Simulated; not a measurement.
**Run report: HfO2, geometry relaxation (part 1 of 2)**

- system: HfO2 (P2₁/c, 12 atoms in the cell)
- method: DFT PBE, scalar-relativistic, plane waves, PAW, no spin polarisation

The structure derives from an entry of the Crystallography Open Database. It belongs to a series of runs on one base structure; here: cell and atoms relaxed tightly for response.

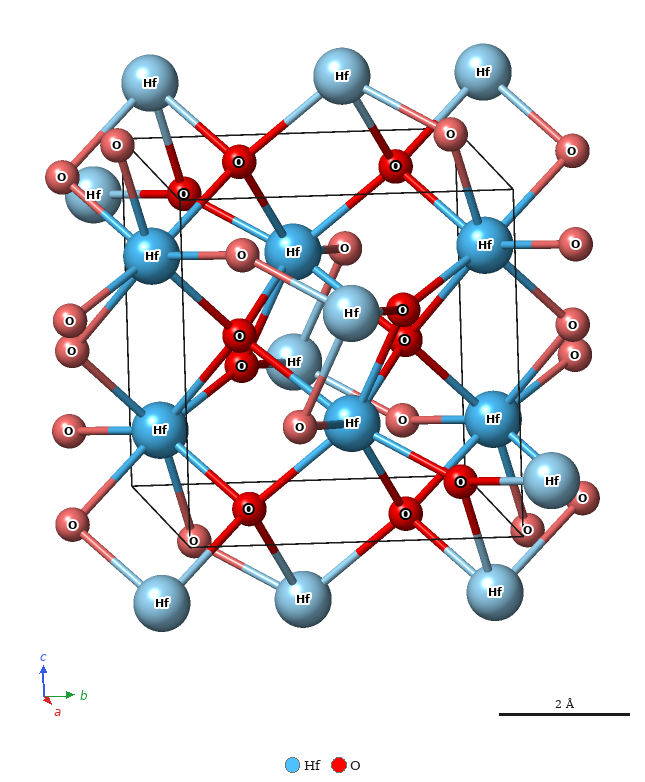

**Figure 1.** The starting structure (ball-and-stick view of the cell of the calculation, seen slightly off an axis; neighbours outside the cell are drawn fainter). An atom can appear more than once, as a periodic image. Near neighbours in the periodic cell (some may lie outside the picture): Hf has 7 O at 2.05 to 2.27 Å; O has 4 Hf at 2.16 to 2.27 Å; O has 3 Hf at 2.05 to 2.15 Å.

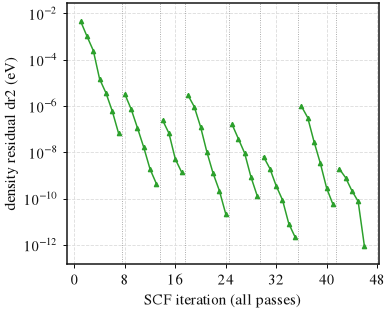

**Figure 2.** Convergence of the self-consistent field: density residual dr2 against the SCF iteration. The dotted lines part the SCF passes of the relaxation: geometry steps, rejected trials and re-solves on a re-selected basis. The 8 passes take 4 to 7 iterations each, 46 in all.

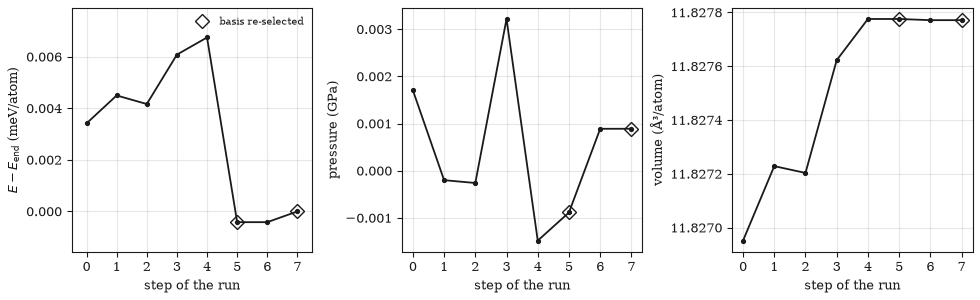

**Figure 3.** Progress of the relaxation, step by step (the first geometry is step 0 here and step 1 in the log). After 5 geometry steps the energy has fallen by next to nothing (0.0 meV per atom). Largest force component: 0.0043 eV/Å at the start, 0.00019 eV/Å at the end. The pressure goes from 0.00 to 0.00 GPa. The basis was re-selected once at an unchanged geometry, which shifts the energy a little without any move. The atoms keep their places (all moves are under 0.005 Å). The cell doesn't change. The space group stays P2_1/c (No. 14). The energy change given includes the shifts at the re-selections in mid-walk, which come without any move. A last SCF at the same geometry on a re-selected plane-wave basis shifts the energy by +0.0 meV per atom. (Atoms are counted from 1 in the order of the input.)

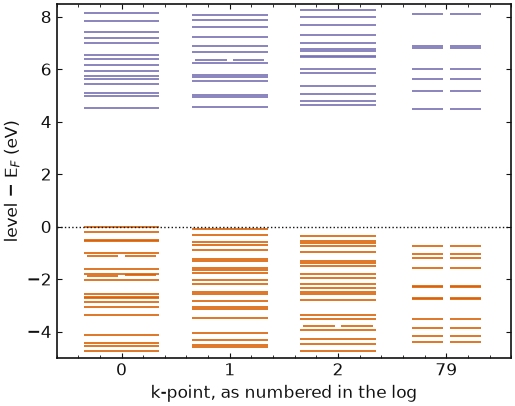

**Figure 4.** Kohn–Sham levels near the Fermi level (dotted) at the few k-points that the log prints; levels within 0.02 eV of each other stand side by side. Among these points the highest filled and lowest empty levels are 4.48 eV apart; the gap on the full mesh, 4.04 eV, has an edge at a point that isn't printed.

The input and output of the run follow.

Input file:
```yaml
crystal:
  lattice:
    - [5.1608408603, 0.0, -0.0153390565]
    - [0.0, 5.212189878, 0.0]
    - [-0.8814769846, 0.0, 5.2787237357]
  atoms:
    - { symbol: Hf, position: [0.2757243756, 0.0428613283, 0.2084023814] }
    - { symbol: Hf, position: [0.7242756244, 0.5428613283, 0.2915976186] }
    - { symbol: Hf, position: [0.7242756244, 0.9571386717, 0.7915976186] }
    - { symbol: Hf, position: [0.2757243756, 0.4571386717, 0.7084023814] }
    - { symbol: O, position: [0.449133177, 0.7572235639, 0.476700502] }
    - { symbol: O, position: [0.550866823, 0.2572235639, 0.023299498] }
    - { symbol: O, position: [0.550866823, 0.2427764361, 0.523299498] }
    - { symbol: O, position: [0.449133177, 0.7427764361, 0.976700502] }
    - { symbol: O, position: [0.0672019315, 0.3287421741, 0.3483696704] }
    - { symbol: O, position: [0.9327980685, 0.8287421741, 0.1516303296] }
    - { symbol: O, position: [0.9327980685, 0.6712578259, 0.6516303296] }
    - { symbol: O, position: [0.0672019315, 0.1712578259, 0.8483696704] }
basis:
  ecutwfc: 420
kpoints:
  mp_grid: { grid: [6, 6, 6] }
hamiltonian:
  xc: pbe
scf:
  occupations: { method: fixed }
output:
  forces: true
  stress: true
  eigenvalues: true
relax:
  adjacent_minimum: "off"
  f_tol: 0.001
  max_steps: 60
  cell: { stress_tol: 0.01 }
```

Launch command:
```bash
dft run input.yaml --threads 4 --pin off --max-ram 12288MiB --backend cpu --events-out ev --progress --plain --runs-dir out
```

Log:
```
Engine: dft, x86_64-unknown-linux-gnu
Pseudopotentials: kind: paw
Pseudopotential: Hf, paw, valence charge 26, recommended cutoff 420 eV (normal), Hf.paw
Pseudopotential: O, paw, valence charge 6, recommended cutoff 420 eV (normal), O.paw
Functional definition: PBE
  parameter kappa = 0.804
  parameter beta = 0.06672455060314922
  exchange = pbe_x(kappa = kappa, mu = beta*pi^2/3)
  correlation = pbe_c(beta = beta)
Crystal: 12 atoms, lattice volume = 141.923 Å³
Basis set: ecut = 420 eV, 2773 PW (Γ), exchange–correlation on 72×72×72 points (8 copies of the dense FFT grid, shifted against one another)
Bands: 92, of which v1, the nominal top of the filled ones, is band 76 counted from 1 (75 counted from 0)
Symmetry: 4 space group operations
Space group: P21/c (ITA 14), of the structure as read, at distance tolerance 5.2e-5 Å
k-points: 80 of 216
Non-local potential: Hf, projectors of the file, l = 0: 3, l = 1: 2, l = 2: 2, l = 3: 3
Non-local potential: O, projectors of the file, l = 0: 2, l = 1: 2, l = 2: 1
PAW form: soft (Blöchl's): semilocal exchange-correlation on the pseudo side does not see the compensation charge
PAW one-centre angular grid: Hf, 590 points (default); XC on 64 Gauss nodes
PAW one-centre angular grid: O, 110 points (default); XC on 64 Gauss nodes
Initial density: superposition of atomic densities (neutral atoms: chi_scale 0, normalization atom), corrected by the library's trained network
Initial wavefunctions: pseudopotential atomic-orbital guess
Functional: x = pbe(κ = 0.804, μ = 0.2195149727645171), c = pbe(β = 0.06672455060314922)
SCF iter   1: F=—  HF=-67446.717752 eV  |F-HF|=—  |Δ(HF+E_count)|=         —  Δρ=2.83e-3  dr2=4.58e-3  ethr=1.77e-3  ⟨swp⟩=3.9  Hψ=20223  notcnv=0  defer=956
preconditioner: auto → Resta (q_TF=auto, 2.760 Å⁻¹)  ε∞=5.3  [insulator: Δε(μ)=4.050 eV  Ē_g=18.104 eV  n_scr=52 (ndim 8)  ℏωp=37.4 eV  f_vac=0.081  ε∞_Penn≈5.3]
SCF iter   2: F=—  HF=-67446.719257 eV  |F-HF|=—  |Δ(HF+E_count)|=   1.51e-3  Δρ=1.46e-3  dr2=1.03e-3  ethr=3.01e-6  ⟨swp⟩=2.0  Hψ=14286  notcnv=0  defer=1120
SCF iter   3: F=—  HF=-67446.720045 eV  |F-HF|=—  |Δ(HF+E_count)|=   7.88e-4  Δρ=5.35e-4  dr2=2.50e-4  ethr=6.75e-7  ⟨swp⟩=2.0  Hψ=11379  notcnv=0  defer=1120
SCF iter   4: F=—  HF=-67446.720173 eV  |F-HF|=—  |Δ(HF+E_count)|=   1.29e-4  Δρ=1.06e-4  dr2=1.47e-5  ethr=1.64e-7  ⟨swp⟩=2.0  Hψ=11364  notcnv=0  defer=826
SCF iter   5: F=—  HF=-67446.720139 eV  |F-HF|=—  |Δ(HF+E_count)|=   3.41e-5  Δρ=4.99e-5  dr2=3.72e-6  ethr=9.68e-9  ⟨swp⟩=2.0  Hψ=11441  notcnv=0  defer=806
SCF iter   6: F=—  HF=-67446.720140 eV  |F-HF|=—  |Δ(HF+E_count)|=   1.02e-6  Δρ=2.28e-5  dr2=6.14e-7  ethr=2.45e-9  ⟨swp⟩=2.0  Hψ=11354  notcnv=0  defer=806
SCF iter   7: F=-67446.720140 eV  HF=-67446.720140 eV  |F-HF|=8.68e-8  |Δ(HF+E_count)|=   1.08e-7  Δρ=6.44e-6  dr2=6.77e-8  ethr=6.58e-11  ⟨swp⟩=10.2  Hψ=37674  notcnv=0
SCF 1 converged in 7 iterations: F = -67446.720140 eV  dr2 = 6.77e-8
  greatest PAW one-centre occupation: 0.999 electrons in one spin orbital (limit 2), on the Hf atom at site 3 (counted from 0), in its partial waves of l = 0
relax step   1: F+E_penalty+E_count = -67446.72014041 eV  Δ(F+E_penalty+E_count) = +0.000e0 eV  max|allowed force component| = 4.335e-3 eV/Å  Δτ_max = 0.0000 Å  P = +0.002 GPa  Ω = 141.923 Å³  (7 SCF iters, dr2 threshold 1.00e-7 eV, accepted)
Crystal: 12 atoms, lattice volume = 141.927 Å³
Initial density: handed on by an earlier stage of this run
Initial wavefunctions: those handed on with the density
iter 1 solved again at ethr=2.28e-9 eV; its pass at ethr=3.10e-3 eV (dr2=3.46e-6 eV) is discarded
SCF iter   1: F=—  HF=-67446.720168 eV  |F-HF|=—  |Δ(HF+E_count)|=         —  Δρ=7.19e-5  dr2=3.28e-6  ethr=2.28e-9  ⟨swp⟩=2.2  Hψ=26170  notcnv=0  defer=801
preconditioner: auto → Resta (q_TF=auto, 2.760 Å⁻¹)  ε∞=5.3  [insulator: Δε(μ)=4.038 eV  Ē_g=18.097 eV  n_scr=52 (ndim 8)  ℏωp=37.4 eV  f_vac=0.084  ε∞_Penn≈5.3]
SCF iter   2: F=—  HF=-67446.720127 eV  |F-HF|=—  |Δ(HF+E_count)|=   4.05e-5  Δρ=3.64e-5  dr2=7.39e-7  ethr=2.16e-9  ⟨swp⟩=2.0  Hψ=11946  notcnv=0  defer=801
SCF iter   3: F=—  HF=-67446.720127 eV  |F-HF|=—  |Δ(HF+E_count)|=   1.47e-9  Δρ=1.12e-5  dr2=1.14e-7  ethr=4.86e-10  ⟨swp⟩=2.0  Hψ=12313  notcnv=0  defer=801
SCF iter   4: F=—  HF=-67446.720127 eV  |F-HF|=—  |Δ(HF+E_count)|=   2.87e-9  Δρ=3.23e-6  dr2=1.64e-8  ethr=7.52e-11  ⟨swp⟩=2.0  Hψ=11348  notcnv=0  defer=801
SCF iter   5: F=—  HF=-67446.720127 eV  |F-HF|=—  |Δ(HF+E_count)|=   8.24e-9  Δρ=9.48e-7  dr2=1.87e-9  ethr=1.08e-11  ⟨swp⟩=2.0  Hψ=8477  notcnv=0  defer=801
SCF iter   6: F=-67446.720127 eV  HF=-67446.720127 eV  |F-HF|=2.18e-10  |Δ(HF+E_count)|=   1.43e-9  Δρ=6.32e-7  dr2=4.42e-10  ethr=1.00e-12  ⟨swp⟩=7.6  Hψ=34983  notcnv=0
SCF 2 converged in 6 iterations: F = -67446.720127 eV  dr2 = 4.42e-10
relax step   2: F+E_penalty+E_count = -67446.72012720 eV  Δ(F+E_penalty+E_count) = +1.321e-5 eV  max|allowed force component| = 2.140e-3 eV/Å  Δτ_max = 0.0003 Å  P = -0.000 GPa  Ω = 141.927 Å³  energy of the carried Pulay correction = -1.600e-5 eV  (6 SCF iters, dr2 threshold 1.17e-9 eV, accepted)
Crystal: 12 atoms, lattice volume = 141.926 Å³
iter 1 solved again at ethr=1.61e-10 eV; its pass at ethr=3.10e-3 eV (dr2=2.44e-7 eV) is discarded
SCF iter   1: F=—  HF=-67446.720171 eV  |F-HF|=—  |Δ(HF+E_count)|=         —  Δρ=1.97e-5  dr2=2.41e-7  ethr=1.61e-10  ⟨swp⟩=3.0  Hψ=27539  notcnv=0
preconditioner: auto → Resta (q_TF=auto, 2.760 Å⁻¹)  ε∞=5.3  [insulator: Δε(μ)=4.039 eV  Ē_g=18.097 eV  n_scr=52 (ndim 8)  ℏωp=37.4 eV  f_vac=0.084  ε∞_Penn≈5.3]
SCF iter   2: F=—  HF=-67446.720131 eV  |F-HF|=—  |Δ(HF+E_count)|=   4.00e-5  Δρ=1.02e-5  dr2=6.63e-8  ethr=1.59e-10  ⟨swp⟩=2.0  Hψ=12319  notcnv=0
SCF iter   3: F=—  HF=-67446.720131 eV  |F-HF|=—  |Δ(HF+E_count)|=   2.98e-9  Δρ=2.17e-6  dr2=5.14e-9  ethr=4.36e-11  ⟨swp⟩=2.0  Hψ=12277  notcnv=0
SCF iter   4: F=-67446.720131 eV  HF=-67446.720131 eV  |F-HF|=3.93e-10  |Δ(HF+E_count)|=   1.14e-9  Δρ=9.96e-7  dr2=1.40e-9  ethr=1.22e-12  ⟨swp⟩=7.3  Hψ=33973  notcnv=0
SCF 3 converged in 4 iterations: F = -67446.720131 eV  dr2 = 1.40e-9
relax step   3: F+E_penalty+E_count = -67446.72013123 eV  Δ(F+E_penalty+E_count) = -4.029e-6 eV  max|allowed force component| = 1.161e-3 eV/Å  Δτ_max = 0.0001 Å  P = -0.000 GPa  Ω = 141.926 Å³  energy of the carried Pulay correction = -1.460e-5 eV  (4 SCF iters, dr2 threshold 1.85e-9 eV, accepted)
Crystal: 12 atoms, lattice volume = 141.931 Å³
iter 1 solved again at ethr=1.95e-9 eV; its pass at ethr=3.10e-3 eV (dr2=2.97e-6 eV) is discarded
SCF iter   1: F=—  HF=-67446.720148 eV  |F-HF|=—  |Δ(HF+E_count)|=         —  Δρ=6.65e-5  dr2=2.99e-6  ethr=1.95e-9  ⟨swp⟩=2.0  Hψ=22278  notcnv=0  defer=287
preconditioner: auto → Resta (q_TF=auto, 2.760 Å⁻¹)  ε∞=5.3  [insulator: Δε(μ)=4.040 eV  Ē_g=18.098 eV  n_scr=52 (ndim 8)  ℏωp=37.4 eV  f_vac=0.084  ε∞_Penn≈5.3]
SCF iter   2: F=—  HF=-67446.720108 eV  |F-HF|=—  |Δ(HF+E_count)|=   3.99e-5  Δρ=3.63e-5  dr2=9.49e-7  ethr=1.95e-9  ⟨swp⟩=2.5  Hψ=10203  notcnv=0  defer=287
SCF iter   3: F=—  HF=-67446.720108 eV  |F-HF|=—  |Δ(HF+E_count)|=   3.31e-8  Δρ=1.08e-5  dr2=1.30e-7  ethr=6.25e-10  ⟨swp⟩=2.3  Hψ=11669  notcnv=0  defer=287
SCF iter   4: F=—  HF=-67446.720108 eV  |F-HF|=—  |Δ(HF+E_count)|=   1.73e-8  Δρ=2.89e-6  dr2=1.06e-8  ethr=8.55e-11  ⟨swp⟩=2.0  Hψ=11162  notcnv=0  defer=287
SCF iter   5: F=—  HF=-67446.720108 eV  |F-HF|=—  |Δ(HF+E_count)|=   2.44e-9  Δρ=1.04e-6  dr2=1.23e-9  ethr=6.96e-12  ⟨swp⟩=2.0  Hψ=11153  notcnv=0  defer=287
SCF iter   6: F=—  HF=-67446.720108 eV  |F-HF|=—  |Δ(HF+E_count)|=  4.66e-10  Δρ=4.65e-7  dr2=2.17e-10  ethr=1.00e-12  ⟨swp⟩=2.0  Hψ=11480  notcnv=0  defer=287
SCF iter   7: F=-67446.720108 eV  HF=-67446.720108 eV  |F-HF|=1.46e-11  |Δ(HF+E_count)|=  1.16e-10  Δρ=1.30e-7  dr2=2.18e-11  ethr=1.00e-12  ⟨swp⟩=8.7  Hψ=36839  notcnv=0
SCF 4 converged in 7 iterations: F = -67446.720108 eV  dr2 = 2.18e-11
relax step   4: F+E_penalty+E_count = -67446.72010816 eV  Δ(F+E_penalty+E_count) = +2.307e-5 eV  max|allowed force component| = 1.831e-3 eV/Å  Δτ_max = 0.0007 Å  P = +0.003 GPa  Ω = 141.931 Å³  energy of the carried Pulay correction = -3.877e-5 eV  (7 SCF iters, dr2 threshold 8.42e-11 eV, accepted)
Crystal: 12 atoms, lattice volume = 141.933 Å³
iter 1 solved again at ethr=1.07e-10 eV; its pass at ethr=3.10e-3 eV (dr2=1.62e-7 eV) is discarded
SCF iter   1: F=—  HF=-67446.720139 eV  |F-HF|=—  |Δ(HF+E_count)|=         —  Δρ=1.49e-5  dr2=1.62e-7  ethr=1.07e-10  ⟨swp⟩=3.2  Hψ=29523  notcnv=0
preconditioner: auto → Resta (q_TF=auto, 2.760 Å⁻¹)  ε∞=5.3  [insulator: Δε(μ)=4.040 eV  Ē_g=18.097 eV  n_scr=52 (ndim 8)  ℏωp=37.4 eV  f_vac=0.084  ε∞_Penn≈5.3]
SCF iter   2: F=—  HF=-67446.720100 eV  |F-HF|=—  |Δ(HF+E_count)|=   3.95e-5  Δρ=7.22e-6  dr2=3.89e-8  ethr=1.07e-10  ⟨swp⟩=2.0  Hψ=12319  notcnv=0
SCF iter   3: F=—  HF=-67446.720100 eV  |F-HF|=—  |Δ(HF+E_count)|=   5.24e-9  Δρ=3.16e-6  dr2=9.22e-9  ethr=2.56e-11  ⟨swp⟩=2.0  Hψ=8507  notcnv=0
SCF iter   4: F=—  HF=-67446.720100 eV  |F-HF|=—  |Δ(HF+E_count)|=  8.73e-10  Δρ=6.37e-7  dr2=8.61e-10  ethr=6.06e-12  ⟨swp⟩=2.0  Hψ=11106  notcnv=0
SCF iter   5: F=-67446.720100 eV  HF=-67446.720100 eV  |F-HF|=0.00e0  |Δ(HF+E_count)|=  1.75e-10  Δρ=2.88e-7  dr2=1.30e-10  ethr=1.00e-12  ⟨swp⟩=6.3  Hψ=32555  notcnv=0
SCF 5 converged in 5 iterations: F = -67446.720100 eV  dr2 = 1.30e-10
relax step   5: F+E_penalty+E_count = -67446.72009994 eV  Δ(F+E_penalty+E_count) = +8.219e-6 eV  max|allowed force component| = 6.389e-4 eV/Å  Δτ_max = 0.0001 Å  P = -0.001 GPa  Ω = 141.933 Å³  energy of the carried Pulay correction = -4.747e-5 eV  (5 SCF iters, dr2 threshold 3.63e-10 eV, accepted)
Initial wavefunctions: pseudopotential atomic-orbital guess (no wavefunctions were taken with the density)
iter 1 solved again at ethr=6.85e-8 eV; its pass at ethr=3.10e-3 eV (dr2=1.04e-4 eV) is discarded
SCF iter   1: F=—  HF=-67446.720224 eV  |F-HF|=—  |Δ(HF+E_count)|=         —  Δρ=1.08e-5  dr2=6.46e-9  ethr=6.85e-8  ⟨swp⟩=4.0  Hψ=41933  notcnv=0  defer=1120
eigensolver tolerance schedule: the retry pair's looser diagonalisation over-reported the residual by 16126.17 of it (diagonalisation noise at 0.55 of the residual, at the tolerance the schedule requests for it); recorded, not acted on — ethr = c·dr2/N_el stays at c = 1.0e-1
preconditioner: auto → Resta (q_TF=auto, 2.760 Å⁻¹)  ε∞=5.3  [insulator: Δε(μ)=4.040 eV  Ē_g=18.104 eV  n_scr=52 (ndim 8)  ℏωp=37.4 eV  f_vac=0.084  ε∞_Penn≈5.3]
SCF iter   2: F=—  HF=-67446.720185 eV  |F-HF|=—  |Δ(HF+E_count)|=   3.86e-5  Δρ=5.46e-6  dr2=1.99e-9  ethr=4.25e-12  ⟨swp⟩=3.5  Hψ=18781  notcnv=0  defer=806
SCF iter   3: F=—  HF=-67446.720186 eV  |F-HF|=—  |Δ(HF+E_count)|=   3.73e-7  Δρ=2.62e-6  dr2=3.56e-10  ethr=1.31e-12  ⟨swp⟩=2.0  Hψ=9766  notcnv=0  defer=806
SCF iter   4: F=—  HF=-67446.720186 eV  |F-HF|=—  |Δ(HF+E_count)|=   9.62e-8  Δρ=9.81e-7  dr2=8.81e-11  ethr=1.00e-12  ⟨swp⟩=2.0  Hψ=11354  notcnv=0  defer=806
SCF iter   5: F=—  HF=-67446.720186 eV  |F-HF|=—  |Δ(HF+E_count)|=   1.50e-8  Δρ=2.07e-7  dr2=8.26e-12  ethr=1.00e-12  ⟨swp⟩=1.0  Hψ=6557  notcnv=0  defer=806
SCF iter   6: F=-67446.720186 eV  HF=-67446.720186 eV  |F-HF|=4.37e-11  |Δ(HF+E_count)|=  5.53e-10  Δρ=5.71e-8  dr2=2.18e-12  ethr=1.00e-12  ⟨swp⟩=11.7  Hψ=39732  notcnv=0
SCF 6 converged in 6 iterations: F = -67446.720186 eV  dr2 = 2.18e-12
relax step   6: F+E_penalty+E_count = -67446.72018582 eV  Δ(F+E_penalty+E_count) = -8.588e-5 eV  max|allowed force component| = 6.170e-4 eV/Å  Δτ_max = 0.0000 Å  P = -0.001 GPa  Ω = 141.933 Å³  stress off target by 1.14e-2 GPa  SCF on the basis re-selected at this cell (its energy is not comparable with the rows above)  (6 SCF iters)
basis re-selected at this cell: Δ(F+E_penalty+E_count) = -8.588e-5 eV, ΔP = +0.001 GPa vs the last step (what re-selecting the basis moved, of the pressure what is left beyond the Pulay correction that the steps carried, after the strain that the cell walked since its last selection, with what the two solves' SCF thresholds leave and, on support functions, any second-order correction that the steps lacked; it is no measure of the basis error at this ecutwfc). This SCF's stress stands 1.14e-2 GPa from its target on what of the cell is left free (relax.cell.stress_tol is 1.00e-2 GPa) and its largest allowed force component is 6.17e-4 eV/Å (relax.f_tol is 1.00e-3 eV/Å): not within both, so this SCF does not close the relaxation
iter 1 solved again at ethr=6.12e-10 eV; its pass at ethr=3.10e-3 eV (dr2=9.30e-7 eV) is discarded
SCF iter   1: F=—  HF=-67446.720225 eV  |F-HF|=—  |Δ(HF+E_count)|=         —  Δρ=3.67e-5  dr2=9.87e-7  ethr=6.12e-10  ⟨swp⟩=2.1  Hψ=26087  notcnv=0  defer=1
preconditioner: auto → Resta (q_TF=auto, 2.760 Å⁻¹)  ε∞=5.3  [insulator: Δε(μ)=4.040 eV  Ē_g=18.097 eV  n_scr=52 (ndim 8)  ℏωp=37.4 eV  f_vac=0.085  ε∞_Penn≈5.3]
SCF iter   2: F=—  HF=-67446.720186 eV  |F-HF|=—  |Δ(HF+E_count)|=   3.92e-5  Δρ=2.02e-5  dr2=3.16e-7  ethr=6.12e-10  ⟨swp⟩=2.0  Hψ=11359  notcnv=0  defer=1
SCF iter   3: F=—  HF=-67446.720186 eV  |F-HF|=—  |Δ(HF+E_count)|=   9.50e-9  Δρ=5.12e-6  dr2=2.90e-8  ethr=2.08e-10  ⟨swp⟩=2.0  Hψ=11883  notcnv=0  defer=1
SCF iter   4: F=—  HF=-67446.720186 eV  |F-HF|=—  |Δ(HF+E_count)|=   1.96e-9  Δρ=1.73e-6  dr2=3.39e-9  ethr=1.91e-11  ⟨swp⟩=2.0  Hψ=11358  notcnv=0  defer=1
SCF iter   5: F=—  HF=-67446.720186 eV  |F-HF|=—  |Δ(HF+E_count)|=  6.40e-10  Δρ=5.30e-7  dr2=2.86e-10  ethr=1.00e-12  ⟨swp⟩=7.2  Hψ=39627  notcnv=0
SCF iter   6: F=-67446.720186 eV  HF=-67446.720186 eV  |F-HF|=0.00e0  |Δ(HF+E_count)|=  1.16e-10  Δρ=2.42e-7  dr2=5.67e-11  ethr=1.00e-12  ⟨swp⟩=5.0  Hψ=27119  notcnv=0
SCF 7 converged in 6 iterations: F = -67446.720186 eV  dr2 = 5.67e-11
relax step   7: F+E_penalty+E_count = -67446.72018575 eV  Δ(F+E_penalty+E_count) = +6.774e-8 eV  max|allowed force component| = 1.899e-4 eV/Å  Δτ_max = 0.0004 Å  P = +0.001 GPa  Ω = 141.933 Å³  energy of the carried Pulay correction = -9.269e-7 eV  (6 SCF iters, dr2 threshold 3.25e-10 eV, accepted)
iter 1 solved again at ethr=6.80e-8 eV; its pass at ethr=3.10e-3 eV (dr2=1.03e-4 eV) is discarded
```

The PBE cell relaxation behind this (12 atoms in its input) took 2.7 min on 4 threads of Intel Xeon Platinum 8259CL (Skylake/Cascade Lake), with a peak memory of 1.2 GiB. The host was shared with other jobs. The program was a development build.
